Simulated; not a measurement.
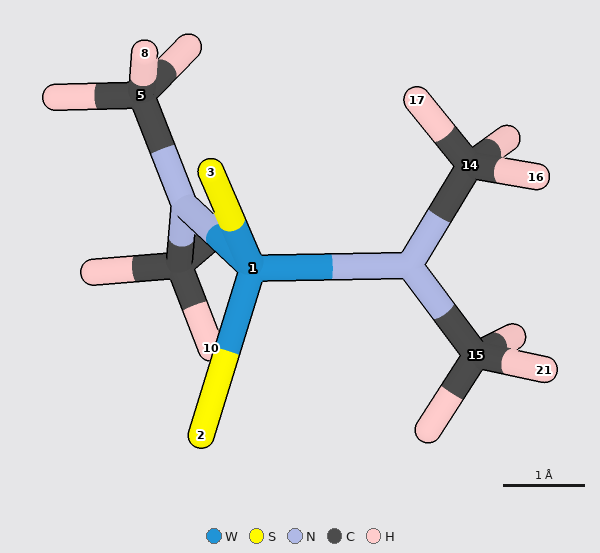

Figure 1. The starting structure (stick view, seen at a tilt; atoms are numbered from 1 in the order of the input). Sticks mark near contacts.

## Geometry relaxation of C₄H₁₂N₂S₂W (charge −1) (part 1 of 2)

System: C₄H₁₂N₂S₂W (WS2(NMe2)2), charge −1, multiplicity 2.
Method: UKS PBE-D4/def2-SVP.

The geometry: PBE-D4/def2-SVP start. Figures and captions count atoms from 1; the log counts them from 0 in places.

## Log
```
Functional definition: PBE
  name "PBE"
  cite "Perdew, Burke & Ernzerhof, Phys. Rev. Lett. 77, 3865 (1996) doi:10.1103/PhysRevLett.77.3865"
  parent pbe
  parameter kappa = 0.804
  parameter beta = 0.06672455060314922
  exchange = pbe_x(kappa = kappa, mu = beta*pi^2/3)
  correlation = pbe_c(beta = beta)
these checks for a lower state are left out or cut short: stability, starts, cluster_reference, orbital_swaps, neighbouring_geometries, increment
2389 factors; their error is unknown
mean field evaluation 1: about -30782.4463 eV, gradient 5.1e1 eV
mean field evaluation 2: about -30727.2012 eV, gradient 1.2e2 eV
mean field evaluation 4: about -30792.7538 eV, gradient 2.4e1 eV
mean field evaluation 8: about -30795.4990 eV, gradient 5.9e-1 eV
mean field evaluation 16: about -30795.3562 eV, gradient 9.6e-4 eV
mean field -30795.35616524 eV, -1131.7084652305 hartree, gradient 4.2e-6 eV, S^2 0.752973; 0 other end points of the search recorded, 0 dependent functions left out
the calculation of the forces begins
reference -30795.35622961 eV, -1131.7084675962 hartree; 49, 48 occupied and 163, 164 virtual orbitals, 2389 factors
relax step   1: F+E_penalty+E_count = -30796.12368988 eV  Δ(F+E_penalty+E_count) = +0.000e0 eV  max|allowed force component| = 1.757e0 eV/Å  Δτ_max = 0.0000 Å  (24 SCF iters, accepted)
these checks for a lower state are left out or cut short: stability, starts, cluster_reference, orbital_swaps, neighbouring_geometries, increment
2389 factors; their error is unknown
mean field evaluation 32: about -30795.5168 eV, gradient 5.1e-4 eV
mean field -30795.51676644 eV, -1131.7143672158 hartree, gradient 1.5e-6 eV, S^2 0.753664; 0 other end points of the search recorded, 0 dependent functions left out
[... from here on the field's lines of each further geometry are left out, up to the last ...]
relax step   2: F+E_penalty+E_count = -30796.26078646 eV  Δ(F+E_penalty+E_count) = -1.371e-1 eV  max|allowed force component| = 6.836e-1 eV/Å  Δτ_max = 0.1274 Å  (32 SCF iters, accepted)
relax step   3: F+E_penalty+E_count = -30796.29165288 eV  Δ(F+E_penalty+E_count) = -3.087e-2 eV  max|allowed force component| = 1.385e-1 eV/Å  Δτ_max = 0.0548 Å  (29 SCF iters, accepted)
relax step   4: F+E_penalty+E_count = -30796.30105639 eV  Δ(F+E_penalty+E_count) = -9.404e-3 eV  max|allowed force component| = 1.423e-1 eV/Å  Δτ_max = 0.1432 Å  (27 SCF iters, accepted)
relax step   5: F+E_penalty+E_count = -30796.32028398 eV  Δ(F+E_penalty+E_count) = -1.923e-2 eV  max|allowed force component| = 1.725e-1 eV/Å  Δτ_max = 0.1928 Å  (32 SCF iters, accepted)
relax step   6: F+E_penalty+E_count = -30796.34428060 eV  Δ(F+E_penalty+E_count) = -2.400e-2 eV  max|allowed force component| = 3.355e-1 eV/Å  Δτ_max = 0.1927 Å  (31 SCF iters, accepted)
relax step   7: F+E_penalty+E_count = -30796.37253579 eV  Δ(F+E_penalty+E_count) = -2.826e-2 eV  max|allowed force component| = 3.986e-1 eV/Å  Δτ_max = 0.1949 Å  (31 SCF iters, accepted)
relax step   8: F+E_penalty+E_count = -30796.41460002 eV  Δ(F+E_penalty+E_count) = -4.206e-2 eV  max|allowed force component| = 2.795e-1 eV/Å  Δτ_max = 0.1945 Å  (33 SCF iters, accepted)
relax step   9: F+E_penalty+E_count = -30796.44810673 eV  Δ(F+E_penalty+E_count) = -3.351e-2 eV  max|allowed force component| = 3.333e-1 eV/Å  Δτ_max = 0.1946 Å  (29 SCF iters, accepted)
relax step  10: F+E_penalty+E_count = -30796.47863862 eV  Δ(F+E_penalty+E_count) = -3.053e-2 eV  max|allowed force component| = 2.547e-1 eV/Å  Δτ_max = 0.1954 Å  (32 SCF iters, accepted)
relax step  11: F+E_penalty+E_count = -30796.50707941 eV  Δ(F+E_penalty+E_count) = -2.844e-2 eV  max|allowed force component| = 2.582e-1 eV/Å  Δτ_max = 0.1906 Å  (26 SCF iters, accepted)
the calculation of the forces begins
reference -30795.75319667 eV, -1131.7230558665 hartree; 49, 48 occupied and 163, 164 virtual orbitals, 2389 factors
relax step  12: F+E_penalty+E_count = -30796.52056949 eV  Δ(F+E_penalty+E_count) = -1.349e-2 eV  max|allowed force component| = 1.475e-1 eV/Å  Δτ_max = 0.0961 Å  (26 SCF iters, accepted)
these checks for a lower state are left out or cut short: stability, starts, cluster_reference, orbital_swaps, neighbouring_geometries, increment
2389 factors; their error is unknown
mean field -30795.75690936 eV, -1131.7231923051 hartree, gradient 1.5e-6 eV, S^2 0.754077; 0 other end points of the search recorded, 0 dependent functions left out
the calculation of the forces begins
reference -30795.75697542 eV, -1131.7231947328 hartree; 49, 48 occupied and 163, 164 virtual orbitals, 2389 factors
relax step  13: F+E_penalty+E_count = -30796.52558220 eV  Δ(F+E_penalty+E_count) = -5.013e-3 eV  max|allowed force component| = 2.917e-2 eV/Å  Δτ_max = 0.0465 Å  (27 SCF iters, accepted)
```

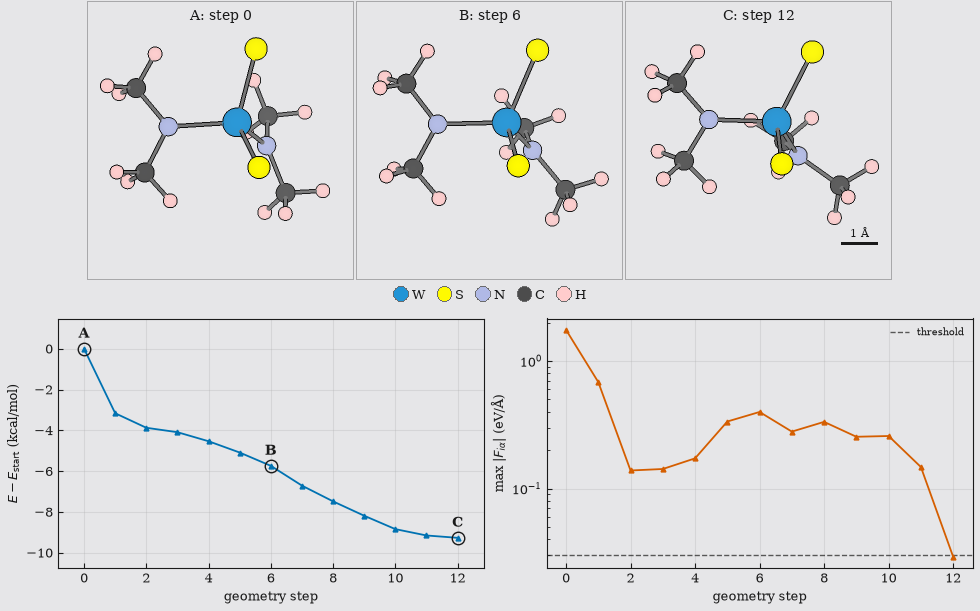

Figure 2. Frames of the relaxation (ball-and-stick view, seen at a tilt) above the curves, on which the letters mark them (the first geometry is step 0 here and step 1 in the log).

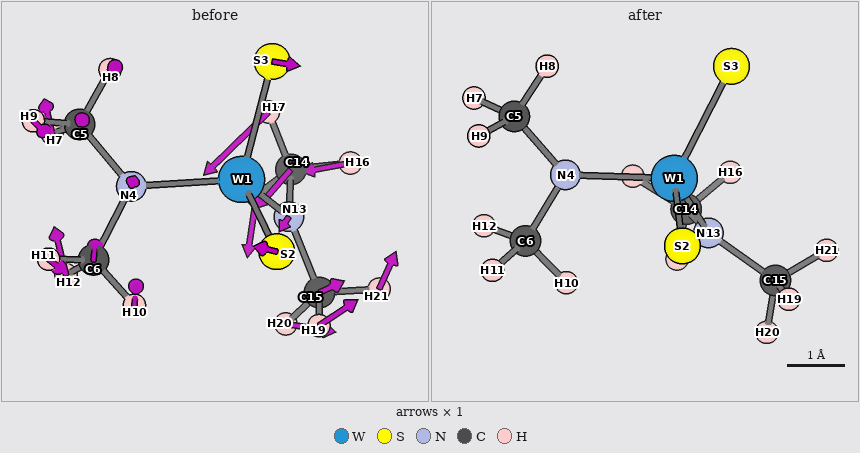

Figure 3. Before (left) and after (right) the relaxation, at one scale (ball-and-stick view, seen at a tilt). The pink arrows give the displacements, at true length. Over 12 geometry steps the energy falls by 9.27 kcal/mol. Largest force component: 1.8 eV/Å at the start, 0.029 eV/Å at the end. The atom that moves furthest after the best rigid fit is H17 (1.63 Å). By element the largest moves are H 1.63 Å, C 0.93 Å, S 0.54 Å, N 0.35 Å, W 0.10 Å. Among the contacts that change: W1–S2 2.167 → 2.217 Å, W1–N13 1.958 → 2.000 Å, N13–C14 1.459 → 1.448 Å, C14–H16 1.115 → 1.122 Å. Among the angles that change: N4–W1–N13 108.4° → 94.2°, S2–W1–N13 108.5° → 114.6°, W1–N4–C5 126.7° → 121.7°. (Atoms are counted from 1 in the order of the input.)

```
Total energy: -30796.52564825 eV, -1131.7514429385 hartree
Atom 0 at     1.169646     0.007490     0.843595 Å, force    -0.001116    -0.005520    -0.003448 eV/Å
Atom 1 at     1.089183     0.588901     2.981124 Å, force     0.002502     0.009288     0.004054 eV/Å
Atom 2 at     3.177382    -0.561519     0.095970 Å, force     0.004657    -0.007644     0.001960 eV/Å
Atom 3 at     0.253899     1.426438    -0.228133 Å, force    -0.027565    -0.008389    -0.002702 eV/Å
Atom 4 at     0.968252     2.579536    -0.732605 Å, force    -0.012362    -0.000188     0.002425 eV/Å
Atom 5 at    -1.177065     1.639327    -0.174504 Å, force    -0.000563    -0.008485    -0.011933 eV/Å
Atom 6 at     0.607205     2.866837    -1.755114 Å, force     0.003154     0.001458     0.011433 eV/Å
Atom 7 at     2.050829     2.355451    -0.798765 Å, force    -0.001689     0.001371     0.001834 eV/Å
Atom 8 at     0.841854     3.483106    -0.079035 Å, force     0.001702    -0.005265    -0.002305 eV/Å
Atom 9 at    -1.691079     0.713544     0.154240 Å, force     0.019955     0.019819    -0.005735 eV/Å
Atom 10 at    -1.454849     2.451402     0.547887 Å, force    -0.001142    -0.006351    -0.016845 eV/Å
Atom 11 at    -1.593385     1.935694    -1.174432 Å, force     0.013321     0.000746     0.025120 eV/Å
Atom 12 at    -0.123621    -1.426240     0.321239 Å, force    -0.013460     0.013328    -0.024814 eV/Å
Atom 13 at    -0.524934    -1.649349    -1.051668 Å, force    -0.012310     0.008491     0.000909 eV/Å
Atom 14 at    -0.367059    -2.576660     1.164726 Å, force    -0.001236     0.001531    -0.011776 eV/Å
Atom 15 at     0.078050    -2.459619    -1.539931 Å, force    -0.016435     0.006721     0.004343 eV/Å
Atom 16 at    -0.383174    -0.725586    -1.648315 Å, force     0.001540    -0.020830     0.021686 eV/Å
Atom 17 at    -1.603083    -1.954181    -1.127863 Å, force     0.029168    -0.000537     0.005169 eV/Å
Atom 18 at    -0.087945    -2.345009     2.211127 Å, force     0.001473    -0.002024    -0.001318 eV/Å
Atom 19 at    -1.449162    -2.871882     1.148357 Å, force     0.011015    -0.001613    -0.000530 eV/Å
Atom 20 at     0.219068    -3.477679     0.842099 Å, force    -0.000610     0.004095     0.002473 eV/Å
Dipole moment:    -0.918165    -0.005653    -0.661915 e Å
Checks for a lower state left out: stability, starts, cluster_reference, orbital_swaps, neighbouring_geometries, increment
```

## Trajectory as extended XYZ (Å, eV, eV/Å), 13 frames, from step=1 to step=13
```
21
Properties=species:S:1:pos:R:3:forces:R:3 step=1 energy=-30796.12369
W     1.0965    0.0059    0.7698   -1.0698   0.0047  -0.6943
S     1.0274    0.0434    2.9358    0.0629   0.0880   1.7565
S     3.1177   -0.0169   -0.0096    1.7051  -0.0761  -0.5318
N     0.1751    1.5874    0.0760   -0.3237   0.3400  -0.1338
C     0.5751    2.3948   -1.0686   -0.1556  -0.1705   0.3710
C    -1.0929    2.0103    0.6593    0.2984  -0.0232  -0.2661
H    -0.1766    2.3284   -1.8904   -0.0820   0.0735  -0.1537
H     1.5538    2.0613   -1.4580    0.0468  -0.0682   0.0688
H     0.6578    3.4681   -0.7771    0.0048   0.1857  -0.0536
H    -1.3557    1.3844    1.5340    0.0789  -0.0210   0.0023
H    -1.0317    3.0688    1.0050   -0.0859   0.1576   0.0478
H    -1.9210    1.9398   -0.0845   -0.1947   0.0614  -0.0616
N     0.1470   -1.5876    0.1444   -0.2076  -0.3588  -0.2864
C     0.3046   -2.0533   -1.2288   -0.1773   0.0472   0.3651
C    -0.8324   -2.3581    0.8992    0.3214   0.1498  -0.2595
H     0.6279   -3.1205   -1.2451    0.0155  -0.1617  -0.0903
H     1.0703   -1.4590   -1.7634    0.0288   0.0262   0.0738
H    -0.6554   -1.9781   -1.7917   -0.1211  -0.0654  -0.1705
H    -0.8913   -1.9992    1.9425    0.0810   0.0651   0.0195
H    -1.8458   -2.2828    0.4388   -0.1708  -0.0682  -0.0301
H    -0.5505   -3.4371    0.9123   -0.0549  -0.1861   0.0269
21
Properties=species:S:1:pos:R:3:forces:R:3 step=2 energy=-30796.26079
W     1.0952    0.0066    0.7792    0.6486  -0.0040   0.4403
S     1.0915    0.0786    3.0402   -0.0851   0.0179  -0.6836
S     3.2293   -0.0496    0.0299   -0.6761  -0.0196   0.1515
N     0.1474    1.6014    0.0747   -0.1502   0.1253  -0.0075
C     0.5800    2.4219   -1.0444    0.0447  -0.1868   0.1261
C    -1.1252    2.0505    0.6215    0.2050  -0.1590  -0.0252
H    -0.1406    2.3720   -1.9012   -0.0068   0.0206  -0.0261
H     1.5724    2.0793   -1.3943    0.0098   0.0081  -0.0044
H     0.6605    3.4992   -0.7526    0.0034   0.0504   0.0085
H    -1.3975    1.4340    1.5002   -0.0211  -0.0024   0.0284
H    -1.0684    3.1147    0.9620   -0.0063   0.0376   0.0028
H    -1.9541    1.9854   -0.1280   -0.0431   0.0127  -0.0291
N     0.1386   -1.6031    0.1205   -0.0670  -0.1289  -0.1288
C     0.2569   -2.0830   -1.2493    0.0439   0.1653   0.2056
C    -0.8010   -2.3967    0.8961    0.1354   0.1875  -0.0085
H     0.5785   -3.1543   -1.2758    0.0005  -0.0362  -0.0093
H     1.0196   -1.4914   -1.7913    0.0224   0.0047  -0.0298
H    -0.7105   -2.0139   -1.8084   -0.0413  -0.0097  -0.0284
H    -0.8179   -2.0357    1.9421   -0.0006  -0.0082   0.0118
H    -1.8395   -2.3377    0.4787   -0.0255  -0.0253   0.0061
H    -0.5151   -3.4785    0.9003    0.0096  -0.0500  -0.0006
21
Properties=species:S:1:pos:R:3:forces:R:3 step=3 energy=-30796.29165
W     1.0901    0.0064    0.7762    0.0998  -0.0007   0.0658
S     1.0486    0.0929    3.0092    0.0064   0.0336  -0.0907
S     3.1860   -0.0634    0.0028   -0.0800  -0.0324   0.0393
N     0.1434    1.5987    0.0745   -0.1089   0.1117  -0.0240
C     0.5961    2.4208   -1.0332    0.0067  -0.0922   0.0913
C    -1.1301    2.0453    0.6147    0.1301  -0.0953  -0.0432
H    -0.1131    2.3817   -1.9006   -0.0025   0.0168  -0.0205
H     1.5911    2.0746   -1.3721   -0.0002   0.0036  -0.0001
H     0.6793    3.4971   -0.7353    0.0018   0.0369   0.0036
H    -1.4088    1.4288    1.4919   -0.0085   0.0002   0.0060
H    -1.0749    3.1100    0.9565   -0.0078   0.0259   0.0024
H    -1.9560    1.9841   -0.1398   -0.0309   0.0084  -0.0131
N     0.1360   -1.6004    0.1176   -0.0641  -0.1191  -0.0871
C     0.2486   -2.0745   -1.2519   -0.0006   0.0993   0.1385
C    -0.7842   -2.3989    0.9077    0.0910   0.0925  -0.0283
H     0.5724   -3.1457   -1.2832   -0.0001  -0.0244  -0.0104
H     1.0071   -1.4804   -1.7983    0.0037   0.0014  -0.0112
H    -0.7228   -2.0088   -1.8064   -0.0222  -0.0067  -0.0241
H    -0.7901   -2.0364    1.9534    0.0004  -0.0038   0.0000
H    -1.8297   -2.3528    0.5056   -0.0191  -0.0190   0.0064
H    -0.4890   -3.4792    0.9106    0.0050  -0.0367  -0.0005
21
Properties=species:S:1:pos:R:3:forces:R:3 step=4 energy=-30796.30106
W     1.0783    0.0064    0.7706    0.0969  -0.0004   0.0679
S     1.0435    0.1545    2.9955   -0.0161   0.0379  -0.0078
S     3.1734   -0.1239    0.0177   -0.0078  -0.0378  -0.0120
N     0.1433    1.5987    0.0445    0.0203  -0.1376   0.0189
C     0.6487    2.4430   -1.0133   -0.0173   0.0072   0.0035
C    -1.1511    2.0003    0.5488    0.0473  -0.0111   0.0099
H    -0.0181    2.4305   -1.9144   -0.0106   0.0163  -0.0386
H     1.6526    2.0871   -1.3107    0.0358   0.0579  -0.0372
H     0.7248    3.5135   -0.6897    0.0239   0.0223   0.0073
H    -1.4282    1.3424    1.3954   -0.1094   0.0388   0.0409
H    -1.1340    3.0537    0.9296   -0.0111   0.0130   0.0192
H    -1.9575    1.9458   -0.2271   -0.0241  -0.0118  -0.0369
N     0.1066   -1.6007    0.1285    0.0257   0.1423   0.0144
C     0.1772   -2.0224   -1.2528    0.0223   0.0113   0.0396
C    -0.7443   -2.4285    0.9518   -0.0018  -0.0052  -0.0144
H     0.5301   -3.0820   -1.3391    0.0175  -0.0187  -0.0171
H     0.9039   -1.3816   -1.7887    0.0051  -0.0366  -0.1153
H    -0.8105   -1.9639   -1.7788   -0.0432   0.0147  -0.0109
H    -0.7076   -2.0595    1.9937   -0.0244  -0.0600   0.0471
H    -1.8095   -2.4119    0.6031   -0.0441  -0.0182   0.0017
H    -0.4216   -3.5017    0.9355    0.0154  -0.0244   0.0199
21
Properties=species:S:1:pos:R:3:forces:R:3 step=5 energy=-30796.32028
W     1.0799    0.0065    0.7755    0.0125  -0.0020   0.0159
S     1.0350    0.2460    2.9885   -0.0070   0.0270   0.0378
S     3.1661   -0.2136    0.0302    0.0394  -0.0289  -0.0207
N     0.1467    1.5868    0.0101    0.1134  -0.1592  -0.0754
C     0.7243    2.4777   -0.9756   -0.1665   0.0353  -0.0192
C    -1.1842    1.9432    0.4502    0.0237   0.1029   0.0088
H     0.1188    2.5068   -1.9260    0.0738  -0.0008   0.1178
H     1.7479    2.1322   -1.2212   -0.0387   0.0569  -0.0063
H     0.7806    3.5373   -0.6049    0.0070  -0.0616  -0.0025
H    -1.4973    1.2509    1.2600   -0.0719   0.0803  -0.0477
H    -1.2132    2.9857    0.8708   -0.0109  -0.0995  -0.0234
H    -1.9492    1.9009   -0.3718    0.0564  -0.0147   0.0168
N     0.0736   -1.5889    0.1447   -0.0421   0.1518   0.1334
C     0.0707   -1.9555   -1.2550    0.0179  -0.1179   0.0222
C    -0.6790   -2.4734    1.0123   -0.0649  -0.0354  -0.1725
H     0.4531   -3.0030   -1.4063   -0.0334   0.1206  -0.0024
H     0.7468   -1.2726   -1.8129   -0.0803  -0.0891  -0.0336
H    -0.9500   -1.9093   -1.7236    0.0441   0.0123   0.0514
H    -0.5867   -2.1206    2.0586   -0.0149  -0.0554  -0.0387
H    -1.7733   -2.5028    0.7409    0.1508  -0.0022   0.0330
H    -0.3104   -3.5343    0.9556   -0.0084   0.0796   0.0053
```

The PBE-D4/def2-SVP relaxation behind this (21 atoms in its input) needed 81 s on one NVIDIA H100 GPU, with 2 threads of AMD EPYC 7R13. Command: `dft run in.yaml --threads 2 --pin off --events-out ev --progress --plain --max-ram 20480MiB --backend cuda --devices 0, --max-vram 18GiB`. The host and GPU were shared with other jobs. The program was a development build.
